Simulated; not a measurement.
# GaN (P6_3mc): O_i (void), q = −1, part 2 of 2

How does the lattice of GaN (P6_3mc) respond to O_i (void) at charge −1, and which states lie at the filling edge? The model is a cell of 72 host atoms with 1 O put in.

Plane-wave PAW DFT, r2SCAN; relaxation and single points of a defect supercell at fixed charge in a uniform background.

So far: The structure; Geometry, r2SCAN.

## 2. Geometry, r2SCAN (continued)

Level of this step: plane-wave PAW DFT, r2SCAN; relaxation of all atoms of a defect supercell at fixed charge in a uniform background; PAW set soft_1.

Step by step:

| step | energy less that of the first step (eV) | largest force component (eV/Å) |
| --- | --- | --- |
| 1 | 0.0000 | 3.5917 |
| 2 | -2.4913 | 1.3763 |
| 3 | -3.0841 | 0.8002 |
| 4 | -3.0803 | 0.8747 |
| 5 | -3.2689 | 0.6081 |
| 6 | -3.3330 | 0.1704 |
| 7 | -3.3450 | 0.1112 |
| 8 | -3.3345 | 0.1940 |
| 9 | -3.3511 | 0.0857 |
| 10 | -3.3491 | 0.1572 |
| 11 | -3.3552 | 0.0464 |
| 12 | -3.3552 | 0.0599 |
| 13 | -3.3557 | 0.0138 |
| 14 | -3.3557 | 0.0137 |

Relaxation steps 4, 8, 10 were tried and not accepted.

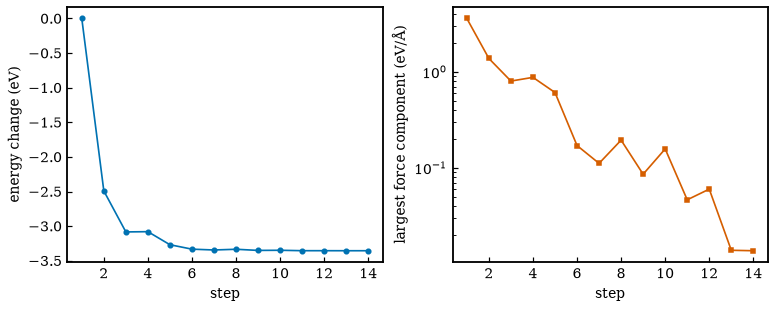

Energy and largest force along the relaxation.

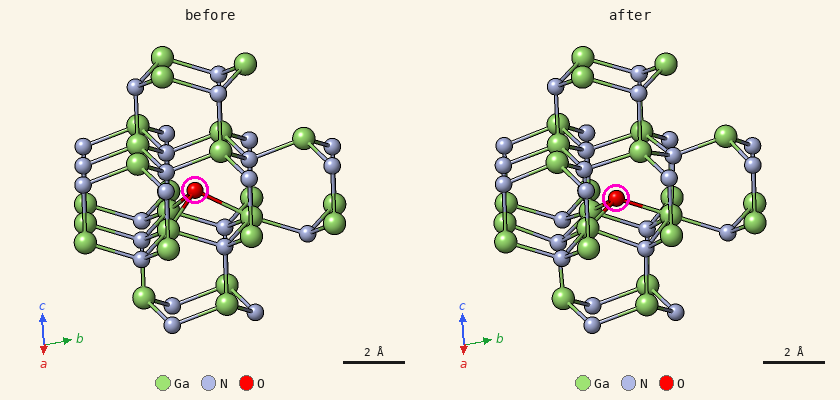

Before and after: the atoms that start within 5 Å of the centre. O73, which moves most, is ringed if it is among them.

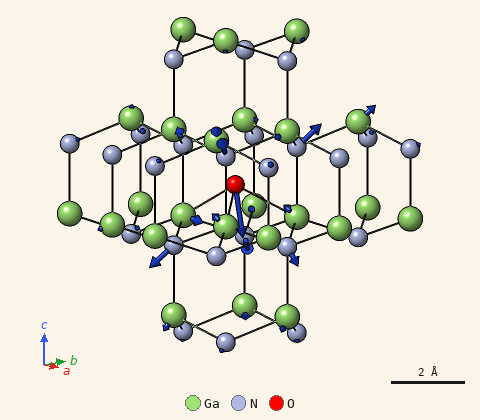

Displacements in the relaxation from the typed sites near the centre, exaggerated, the mean shift taken out; the longest in the cell stands for 0.28 Å.

The atoms that moved most (Å, from the sites as typed, ahead of the random displacement, the mean shift of all atoms taken out):

| atom | dx | dy | dz | length |
| --- | --- | --- | --- | --- |
| O73 | 0.041 | 0.027 | -0.280 | 0.284 |
| N60 | 0.116 | -0.070 | 0.103 | 0.171 |
| N47 | -0.115 | 0.066 | -0.104 | 0.168 |
| N68 | -0.001 | 0.127 | 0.107 | 0.166 |
| N39 | -0.001 | -0.124 | -0.104 | 0.162 |
| N71 | 0.046 | 0.029 | -0.077 | 0.095 |
| Ga38 | 0.076 | 0.049 | -0.022 | 0.093 |
| Ga57 | 0.064 | -0.025 | 0.057 | 0.090 |

The largest force component ends at 0.0137 eV/Å, within the tolerance of 0.02 eV/Å. The energy fell by 3.36 eV, counted from the randomly displaced start.

Neighbours of O73 at the end:

| atom | distance (Å) |
| --- | --- |
| Ga70 | 1.908 |
| Ga62 | 1.914 |
| Ga38 | 1.935 |
| N71 | 2.322 |
| N36 | 2.328 |
| N68 | 2.370 |
| N60 | 2.379 |
| N39 | 2.455 |
| N47 | 2.458 |

## 3. Levels and charges at this geometry

The relaxed structure is kept and the sampling changed to a 2×2×2 shifted mesh. This run also reports how far each state near the gap is spread, and the spin density at the nuclei.

The sampling is now a 2×2×2 shifted mesh.

qm1_M1.point/input.yaml reads:

```yaml
crystal:
  checkpoint: "../qm1_M1.relax.run"
  host: checkpoint
total_charge: -1
basis:
  ecutwfc: 500
  xc_grid: 2
hamiltonian:
  xc: r2scan
  pseudopotentials: { kind: paw, paw: { folder: soft_1 } }
kpoints:
  mp_grid: { grid: [2, 2, 2], shift: [0.5, 0.5, 0.5] }
magnetization:
  spin_polarized: true
  initial_magnetization: 1
  spin_locking: { lock_magnetization: hard }
scf:
  occupations: { method: fermi_dirac, width: 0.01 }
  max_iter: 100
output:
  forces: true
  eigenvalues: true
  charged_corrections:
    epsilon: [5.83, 5.83, 6.02]
    static_epsilon: [10.1, 10.1, 11.19]
    defect_position: [0.666667, 0.666667, 0.09375]
  eigenstates: { localisation: true }
  populations: true
  efg: {}
checkpoint:
  read: "../qm1_M1.relax.run"
  write: "../qm1_M1.point.run"
  compress: false
  write_wavefunctions: false
  write_every: 100000
```

Launch:

```bash
$ dft run input.yaml --threads 4 --pin off --max-ram 15073MiB --backend cpu --events-out ev --progress --plain --runs-dir out
```

Numbers of over 12 decimals in the logs are rounded to 6 here.

Output:

```text
[...]
crystal.checkpoint: the structure is that of <dir>, a `relax` run, at its step 14: its result, under r2scan at a charge of -1 e; 73 atoms read, 0 with a starting moment; crystal.structure_sha256 for this input is
[...]
Crystal: 73 atoms, lattice volume = 818.845 Å³
Basis set: ecut = 500 eV, 20899 PW (Γ), exchange–correlation on 144×144×160 points (8 copies of the dense FFT grid, shifted against one another)
Bands: 401, of which v1, the nominal top of the filled ones, is band 328 counted from 1 (327 counted from 0)
Symmetry: 1 space group operations
[...]
k-points: 4 of 8 (time reversal used)
[...]
Stability of the state it starts from, as read at its close in the collinear treatment: not read, because the mixer in use, unlike msr1, does not test its closes by its own steps (another_mixer); its run was given moments
Starting moments: Σ|m| = 1 μB on 73 of 73 sites; this step starts from the density that it was given
[...]
SCF iter  11: F=-150901.851528 eV  HF=-150901.851528 eV  |F-HF|=2.97e-8  |Δ(HF+E_count)|=   9.31e-8  Δρ=2.25e-6 (↑2.07e-6 ↓2.25e-6)  dr2=5.68e-8  dr2_τ=8.40e-10  dr2_m=8.13e-10  M=1.000 μB ∫|m|=1.185 μB  ethr=1.53e-11  ⟨swp⟩=3.0  Hψ=8480  notcnv=0
SCF 1 converged in 11 iterations: F = -150901.851528 eV  dr2 = 5.68e-8
[...]
this state was not tested for a lower state beside it, because the mixer in use, unlike msr1, does not test its closes by its own steps (another_mixer; see scf.mixing.algorithm and scf.lower_state_search)
SCF converged after 11 iterations
Magnetization: 1.0000 μB (328.0000 up, 327.0000 down)
Absolute magnetization: 1.1863 μB (∫|ρ↑−ρ↓|, with the PAW one-centre terms)
[...]
Per-site moments (μB) at R_I (Å): [(3.1002597788658762e-6, 0.799728), (0.000170668, 0.796923), (0.000842931, 0.801743), [... 70 left out ...]
Free energy (F): -150901.851528 eV
[...]
Internal energy: -150901.851528 eV  (E = F + TS)
E sigma→0 (E₀):  -150901.851528 eV
Fermi energy:    10.274740 (↑ 11.271676, ↓ 10.274740) eV
[...]
--- Forces (eV/Å), atoms counted from 1 ---
  atom   1  Ga    -0.01183775     0.00964884    -0.00452557
  atom   2  Ga    -0.00195033    -0.01950136    -0.00121974
  [... 30 atoms left out ...]
  atom  33  Ga     0.02258475    -0.01720441     0.00752047
  [... 2 atoms left out ...]
  atom  36  N      0.08702847     0.06894841    -0.02339726
  [... 1 atom left out ...]
  atom  38  Ga     0.06604922    -0.01703904    -0.07004766
  [... 2 atoms left out ...]
  atom  41  Ga     0.05042436     0.03242393    -0.03026500
  [... 18 atoms left out ...]
  atom  60  N      0.02221308    -0.01608361     0.03915013
  [... 1 atom left out ...]
  atom  62  Ga    -0.11238438    -0.04525702     0.02268888
  [... 2 atoms left out ...]
  atom  65  Ga    -0.03982720     0.01091358    -0.00988856
  [... 2 atoms left out ...]
  atom  68  N     -0.02281749     0.11293822     0.04034828
  [... 1 atom left out ...]
  atom  70  Ga    -0.05889739     0.01626059     0.06436887
  [... 2 atoms left out ...]
  atom  73  O      0.08277603    -0.02923926    -0.02511033
  max |Σ_I F_I| component: 1.57e-3 eV/Å
--- PAW observables at the nuclei: V_zz in 10²¹ V/m², potentials from the cell's mean, atoms counted from 1 ---
  [... 64 lines on atoms farther from the defect left out ...]
  atom  33  Ga V_zz =    -2.667162   η = 0.6395   by run symmetry: allowed
            electrostatic potential = -4135.325931 V   contact ρ = 191345.386191 e/Å³   contact ρ_s (e/Å³): all electrons -0.053149, valence -0.050888
  [... 4 lines on atoms farther from the defect left out ...]
  atom  36  N  V_zz =    +0.914060   η = 0.8568   by run symmetry: allowed
[...]
atom  38  Ga V_zz =    +4.795039   η = 0.8690   by run symmetry: allowed
[...]
atom  41  Ga V_zz =    -2.526385   η = 0.6700   by run symmetry: allowed
[...]
atom  60  N  V_zz =    -1.908898   η = 0.1003   by run symmetry: allowed
[...]
atom  62  Ga V_zz =    -6.115793   η = 0.5891   by run symmetry: allowed
[...]
atom  65  Ga V_zz =    -3.955112   η = 0.4933   by run symmetry: allowed
[...]
atom  68  N  V_zz =    -1.906089   η = 0.1381   by run symmetry: allowed
[...]
atom  70  Ga V_zz =    -6.201922   η = 0.5822   by run symmetry: allowed
[...]
atom  73  O  V_zz =   +15.454551   η = 0.1962   by run symmetry: allowed
[...]
F Makov-Payne    = n/a  (the rows are of the electrons' constant alone; dft place-levels tells what screens the charge)
[...]
--- Band table (eV; the first three rows and the last of 8) ---
[...]
[... further k-points left out ...]
--- Löwdin populations: 73 sites ---
  site symbol       q [e]    m [muB]
     0     Ga     12.1577    -0.0002
     1     Ga     12.1578     0.0001
  [... 30 atoms left out ...]
    32     Ga     12.1546    -0.0067
  [... 2 atoms left out ...]
    35      N      5.7856     0.1335
  [... 1 atom left out ...]
    37     Ga     12.1123    -0.0133
  [... 2 atoms left out ...]
    40     Ga     12.1554    -0.0067
  [... 18 atoms left out ...]
    59      N      5.8165     0.0018
  [... 1 atom left out ...]
    61     Ga     12.1159    -0.0199
  [... 2 atoms left out ...]
    64     Ga     12.1468    -0.0010
  [... 2 atoms left out ...]
    67      N      5.8156     0.0033
  [... 1 atom left out ...]
    69     Ga     12.1148    -0.0202
  [... 2 atoms left out ...]
    72      O      6.5738     0.5513
  spilling = 0.001808 (of n_electrons = 655.000000)
```

Elapsed: 9 min, on 4 threads of Arm Neoverse V1, shared host; peak memory 8.1 GiB.

Under r2SCAN at a 2×2×2 shifted mesh the largest force component on this structure is 0.11 eV/Å, so it isn't at rest in these settings.

States next to the filling edge at the first k-point, on the run's own zero (eigenstates.tsv). The participation number counts the atoms that a state is spread over, of 73; bands count from 0.

| spin | band | energy (eV) | occupation | participation | largest share on | share |
| --- | --- | --- | --- | --- | --- | --- |
| down | 321 | 9.003 | 1.00 | 44.9 | N39 | 0.04 |
| down | 322 | 9.039 | 1.00 | 42.7 | N68 | 0.04 |
| down | 323 | 9.223 | 1.00 | 46.2 | N68 | 0.04 |
| down | 324 | 9.285 | 1.00 | 42.2 | N39 | 0.05 |
| down | 325 | 9.801 | 1.00 | 7.9 | O73 | 0.29 |
| down | 326 | 9.837 | 1.00 | 7.1 | O73 | 0.32 |
| down | 327 | 10.750 | 0.00 | 3.9 | O73 | 0.45 |
| down | 328 | 13.464 | 0.00 | 68.8 | N20 | 0.02 |
| down | 329 | 14.230 | 0.00 | 59.6 | N19 | 0.03 |
| down | 330 | 14.283 | 0.00 | 60.3 | N67 | 0.03 |
| down | 331 | 14.518 | 0.00 | 67.2 | Ga2 | 0.03 |
| up | 322 | 9.014 | 1.00 | 42.7 | N68 | 0.05 |
| up | 323 | 9.158 | 1.00 | 38.7 | O73 | 0.07 |
| up | 324 | 9.244 | 1.00 | 42.7 | N36 | 0.05 |
| up | 325 | 9.317 | 1.00 | 15.6 | N71 | 0.15 |
| up | 326 | 9.658 | 1.00 | 9.4 | O73 | 0.25 |
| up | 327 | 9.675 | 1.00 | 8.8 | O73 | 0.28 |
| up | 328 | 13.452 | 0.00 | 68.9 | N20 | 0.02 |
| up | 329 | 14.220 | 0.00 | 60.3 | N44 | 0.03 |
| up | 330 | 14.263 | 0.00 | 61.0 | N43 | 0.03 |
| up | 331 | 14.507 | 0.00 | 67.2 | Ga2 | 0.02 |
| up | 332 | 14.571 | 0.00 | 65.1 | Ga50 | 0.02 |

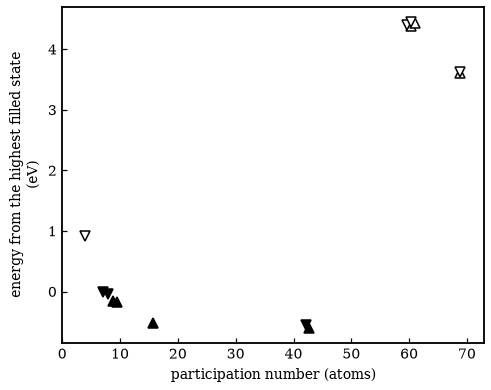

States next to the filling edge at the first k-point: energy against spread. Filled marks are occupied, open marks empty; triangles up and down are the spins.

Under r2SCAN at the first k-point of a 2×2×2 shifted mesh, the highest filled state is spin down, spread over 7 of 73 atoms, and the lowest empty one, 0.91 eV above it, is spin down, spread over 4 of 73 atoms.

Valence electrons by atom (Löwdin), nearest atoms first, with the excess over far atoms of the same element, which can also hold differences between inequivalent host sites (the log counts sites from 0):

| atom | distance from the centre (Å) | electrons | excess |
| --- | --- | --- | --- |
| O73 | 0.29 | 6.574 | - |
| Ga38 | 2.01 | 12.112 | -0.045 |
| Ga70 | 2.05 | 12.115 | -0.042 |
| Ga62 | 2.05 | 12.116 | -0.041 |
| N36 | 2.13 | 5.786 | -0.042 |
| N68 | 2.24 | 5.816 | -0.012 |
| N60 | 2.25 | 5.816 | -0.011 |
| Ga65 | 2.40 | 12.147 | -0.010 |

The largest moments in the atoms' spheres: O73 0.47, N71 0.21, N36 0.11, N24 0.02, N11 0.01, N7 0.01 μB.

Contact couplings A = (2/3) μ0 ge μB gN μN ρs / (2S h), for each element's most abundant magnetic isotope:

| atom | isotope | distance from the centre (Å) | contact spin density (e/Å³) | A (MHz) |
| --- | --- | --- | --- | --- |
| Ga70 | 69Ga | 2.05 | -0.758 | -120.8 |
| Ga62 | 69Ga | 2.05 | -0.736 | -117.4 |
| Ga9 | 69Ga | 4.02 | 0.374 | 59.6 |
| Ga38 | 69Ga | 2.01 | -0.368 | -58.7 |
| O73 | 17O | 0.29 | 0.520 | -46.7 |
| N71 | 14N | 2.54 | 0.772 | 37.0 |
| N36 | 14N | 2.13 | 0.502 | 24.1 |
| Ga22 | 69Ga | 3.79 | -0.151 | -24.0 |
| Ga69 | 69Ga | 4.05 | -0.0978 | -15.6 |
| Ga49 | 69Ga | 4.10 | -0.0643 | -10.2 |

From the caveats of place-levels on the r2SCAN run of this state at a 2×2×2 shifted mesh, each cut to its opening words:

- charge −1 (1 μB): it parts from the run at its places by a charge that spreads by about 1.7 Å along one vector (1.4 Å or more is wide), by the spins about the atoms, where the [...]
- charge −1 (1 μB): its displacements don't fall off away from the defect: farther atoms stand 0.028 Å off the host's places
- charge −1 (1 μB): flagged: stability check not made

## 4. What came out

| Quantity | Value |
| --- | --- |
| charge | −1 |
| total moment | 1.00 μB, locked in the input |
| energy gained in the first finished relaxation of this state as set up | 3.36 eV, from the start as set up |
| largest displacement from the places given at the start | 0.28 Å |
| neighbours of O73 | Ga 1.91, Ga 1.91, Ga 1.94, N 2.32, N 2.33, N 2.37, N 2.38 Å |
| highest filled state at the first k-point | spin down, spread over 7 of 73 atoms |
| lowest empty state at the first k-point | 0.91 eV above it, spin down, spread over 4 of 73 atoms |
| largest moment in an atom's sphere | 0.47 μB on O73 |
| largest contact hyperfine coupling | -121 MHz (69Ga, Ga70) |

What this shows: At charge −1 the cell relaxes by 3.36 eV from its start (a figure that depends in part on that start) in its first finished relaxation; after the last one (r2SCAN) atoms stand up to 0.28 Å from the places given at the start; at the first k-point the highest filled state is spread over 7 of 73 atoms and the lowest empty one lies 0.91 eV above it. place-levels (r2SCAN) holds charge −1 at 1 μB, and puts (0/−1) at 2.99 eV (no change of the lowest state) and (−1/−2) at 1.42 eV (no change of the lowest state) above the valence top, with a gap of 2.35 eV. The energy fell by 3.356 eV from the randomly displaced start; against the sites as typed, O73 ends farthest off, by 0.28 Å, once the mean shift is taken out. Against a neutral run at the same places, place-levels reads the difference in charge as wide (1.74 Å where it is widest against the cell, wide from 1.43 Å); the carrier so read can be that of either run. What this leaves open: r2SCAN makes the gap too small and tends to spread out bound carriers; force components of up to 0.11 eV/Å remain in a run at the final settings.

[Logs are printed without paths, hosts, clocks, repeated set-up lines and the standing remarks that a program may print on its own settings, such as how far it seeks lower states.]

[Hosts, paths, dates, database ids (printed as entryN), source tags and the programs' standing remarks are cut or masked in the printed files.]

[A defect's name tells the site on which it was built; relaxed atoms can leave that site.]

[For some hosts the program warned that the k-mesh of the response run may be too coarse for force constants and the static dielectric constant; such warnings are not shown here.]
